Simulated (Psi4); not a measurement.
# C4H6 (cyclobutene): M06-2X/def2-SVP

Aim: the vertical ionisation energy of C4H6 (cyclobutene) at M06-2X/def2-SVP, from 2 runs. 

The results are computed with Psi4 1.11.

3 further runs of the same task are left out: 3 set aside as unsound or not needed.

**What was measured.**

NIST CCCBDB quotes, for the gas: dipole moment 0.13 D.

How close the calculation comes is told below.

**1. The structure to begin with**

C4H6 has 10 atoms, charge 0, and is taken as a singlet. As SMILES, `C1=CCC1`. The shape is that of a PBE0-D4/def2-TZVP optimisation.

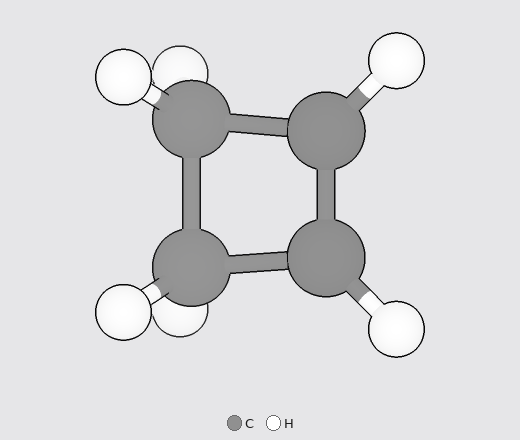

Viewed from a chosen angle; carbon grey, hydrogen white.

**2. Energy and gradient at M06-2X/def2-SVP**

The input, job.dat:

```
memory 1.6 GB

molecule {
  0 1
  C     -0.330000     1.010500    -0.386400
  C     -1.095000     0.121800     0.249600
  C      0.015700    -0.884200     0.415100
  C      0.909300     0.154000    -0.327900
  H     -0.516400     1.994800    -0.800900
  H     -2.137500     0.111500     0.547000
  H     -0.118800    -1.833400    -0.110700
  H      0.317500    -1.095900     1.444600
  H      1.737300     0.553600     0.264000
  H      1.301000    -0.184000    -1.291300
  units angstrom
  symmetry c1
  no_reorient
  no_com
}

set globals {
  basis                def2-SVP
  puream               true
  e_convergence        1e-09
  d_convergence        1e-08
  scf_type             pk
  dft_radial_points    99
  dft_spherical_points 590
}

E = gradient("m06-2x")
```

Started as:

```sh
$ psi4 -i job.dat -o job.out -n 1
```

job.out:

```text
[...]
  Running in c1 symmetry.
[...]
  Nuclear repulsion =  113.694935757934658
[...]
  Multiplicity = 1
[...]
  Nalpha       = 15
  Nbeta        = 15
[...]
    Number of basis functions: 86
[...]
   @RKS iter   1:  -155.56514574344246   -3.16056e-02   7.02306e-03 DIIS/ADIIS
[...]
   @RKS iter  11:  -155.77556315453623   -1.27898e-12   1.01405e-09 DIIS
[...]
    Orbital Energies [Eh]
    ---------------------
    Doubly Occupied:
       1A    -10.549773     2A    -10.549625     3A    -10.547800
       4A    -10.546816     5A     -0.956058     6A     -0.735693
       7A     -0.722226     8A     -0.581353     9A     -0.571522
      10A     -0.529517    11A     -0.445498    12A     -0.420251
      13A     -0.386556    14A     -0.375280    15A     -0.306265
[...]
  @RKS Final Energy:  -155.77556315453623
   => Energetics <=
    Nuclear Repulsion Energy =            113.6949357579346582
    One-Electron Energy =                -433.0836439726561480
    Two-Electron Energy =                 175.1075783546430102
    DFT Exchange-Correlation Energy =     -11.4944332944577710
    Empirical Dispersion Energy =           0.0000000000000000
    VV10 Nonlocal Energy =                  0.0000000000000000
    Total Energy =                       -155.7755631545362291
[...]
 Multipole Moments:
 ------------------------------------------------------------------------------------
     Multipole            Electronic (a.u.)      Nuclear  (a.u.)        Total (a.u.)
 ------------------------------------------------------------------------------------
 L = 1.  Multiply by 2.5417464519 to convert [e a0] to [Debye]
 Dipole X            :          4.6159924           -4.5672791            0.0487134
 Dipole Y            :         -3.7409656            3.7023514           -0.0386142
 Dipole Z            :          0.4674513           -0.4627939            0.0046574
 Magnitude           :                                                    0.0623357
[...]
  -Total Gradient:
     Atom            X                  Y                   Z
    ------   -----------------  -----------------  -----------------
       1       -0.001631166153    -0.000648912126     0.000773512687
       2        0.000316671434     0.001685222848    -0.000899255828
       3       -0.001129356823    -0.001794301429     0.001101442425
       4        0.001564748093     0.001433055491    -0.001059029987
       5        0.001088388397    -0.004998855769     0.002063097495
       6        0.005334683238    -0.000082723755    -0.001453229273
       7        0.000672257851     0.004038215443     0.002457422501
       8       -0.001269047941     0.000705289425    -0.004473901178
       9       -0.003458432399    -0.001810270284    -0.002711198940
      10       -0.001483205781     0.001468967351     0.004201638304
[...]
```

It took 2.6 min on 1 thread of Intel Xeon at 2.50GHz (Skylake/Cascade Lake), shared host; peak memory 0.97 GiB.

**3. The doublet cation at the same level**

The input, c4h6.inp:

```
memory 1.6 GB

molecule m {
  1 2
  C
  C 1 R2
  C 2 R3 1 A3
  C 1 R4 2 A4 3 D4
  H 1 R5 2 A5 3 D5
  H 2 R6 1 A6 5 D6
  H 3 R7 2 A7 6 D7
  H 3 R8 7 A8 2 D8
  H 4 R9 1 A9 5 D9
  H 4 R10 9 A10 1 D10

  R2 = 1.333982
  R3 = 1.507674
  A3 = 94.26591
  R4 = 1.507607
  A4 = 94.26845
  D4 = 0.00118
  R5 = 1.084159
  A5 = 133.51316
  D5 = 179.99815
  R6 = 1.08414
  A6 = 133.51628
  D6 = -0.00824
  R7 = 1.093406
  A7 = 115.83891
  D7 = 64.45008
  R8 = 1.093513
  A8 = 108.57941
  D8 = 132.35043
  R9 = 1.093439
  A9 = 115.84018
  D9 = 64.44595
  R10 = 1.093532
  A10 = 108.5793
  D10 = 132.35309
  symmetry c1
}

set basis def2-SVP
set reference uks
set puream true
set e_convergence 1e-09
set d_convergence 1e-08
set scf_type pk
set dft_radial_points 99
set dft_spherical_points 590
set maxiter 200

result, w = gradient('m06-2x', return_wfn=True)
oeprop(w, 'WIBERG_LOWDIN_INDICES', 'MULLIKEN_CHARGES', 'MAYER_INDICES', title='M06-2X')
print_variables()
```

Started as:

```sh
$ psi4 -n 1 c4h6.inp c4h6.out
```

c4h6.out (excerpt; [...] marks lines left out):

```text
[...]
  Running in c1 symmetry.
[...]
  Nuclear repulsion =  113.694945950227208
[...]
  Multiplicity = 2
[...]
  Nalpha       = 15
  Nbeta        = 14
[...]
    Number of basis functions: 86
[...]
   @UKS iter   1:  -155.32858284033293    2.04958e-01   4.79579e-03 DIIS/ADIIS
[...]
   @UKS iter  11:  -155.42449127696096   -4.91696e-12   6.55455e-09 DIIS
[...]
   @S^2 Observed:                7.530355963E-01
[...]
  @UKS Final Energy:  -155.42449127696096
   => Energetics <=
    Nuclear Repulsion Energy =            113.6949459502272077
    One-Electron Energy =                -425.1901542687036226
    Two-Electron Energy =                 167.4044746989861210
    DFT Exchange-Correlation Energy =     -11.3337576574706276
    Empirical Dispersion Energy =           0.0000000000000000
    VV10 Nonlocal Energy =                  0.0000000000000000
    Total Energy =                       -155.4244912769609641
[...]
 Multipole Moments:
[...]
  -Total Gradient:
     Atom            X                  Y                   Z
    ------   -----------------  -----------------  -----------------
       1        0.000010309028     0.021213466591     0.097737906356
       2       -0.000010931201     0.021257738903    -0.097732979290
       3       -0.000054268594    -0.013746839206     0.011072396673
       4        0.000046361178    -0.013698862570    -0.011064894903
       5       -0.000001507057    -0.006973197890     0.003860989509
       6        0.000001968970    -0.006985182428    -0.003868039633
       7        0.004735644182    -0.000250697145    -0.007107865468
       8       -0.004678922866    -0.000283573139    -0.007079183244
       9       -0.004716998662    -0.000259881487     0.007102122429
      10        0.004668342877    -0.000289070855     0.007079426258
[...]
  Mulliken Charges: (a.u.)
   Center  Symbol    Alpha    Beta     Spin     Total
       1     C     3.20210  2.70765  0.49445  0.09025
       2     C     3.20212  2.70763  0.49448  0.09025
       3     C     3.01425  3.04766 -0.03341 -0.06191
       4     C     3.01426  3.04767 -0.03341 -0.06193
       5     H     0.41671  0.43607 -0.01936  0.14723
       6     H     0.41671  0.43607 -0.01936  0.14722
       7     H     0.43347  0.40434  0.02914  0.16219
       8     H     0.43345  0.40430  0.02915  0.16224
       9     H     0.43347  0.40432  0.02915  0.16221
      10     H     0.43345  0.40429  0.02917  0.16226
[...]
```

It took 3.3 min on 1 thread of Intel Xeon at 2.50GHz (Skylake/Cascade Lake), shared host; peak memory 1 GiB.

**4. Summary of results**

At M06-2X/def2-SVP:

| quantity | value |
| --- | --- |
| singlet C4H6: total energy | -155.77556 Eh |
| singlet C4H6: dipole moment | 0.16 D |
| singlet C4H6: HOMO energy | -8.33 eV |
| singlet C4H6: LUMO energy | 1.63 eV |
| singlet C4H6: HOMO–LUMO gap | 9.96 eV |
| singlet C4H6: largest force on an atom | 0.284 eV/Å |
| doublet cation: total energy | -155.42449 Eh |
| doublet cation: HOMO energy (highest over α and β) | -16.55 eV |
| doublet cation: LUMO energy (lowest over α and β) | -10.55 eV |
| doublet cation: ⟨S²⟩ | 0.753 |
| doublet cation: largest force on an atom | 5.143 eV/Å |
| vertical ionisation energy (to the doublet cation) | 9.553 eV |

**Reading.** The vertical ionisation energy comes to 9.55 eV (922 kJ/mol). The largest force (singlet C4H6) is 0.28 eV/Å: the shape isn't a stationary point for this species at this level. The negative HOMO energy of the first species, 8.33 eV, lies 1.22 eV below that difference. At M06-2X/def2-SVP: Experiment gives 0.13 D for the dipole moment (NIST CCCBDB), so the computed value is 0.03 D (22 %) too high.
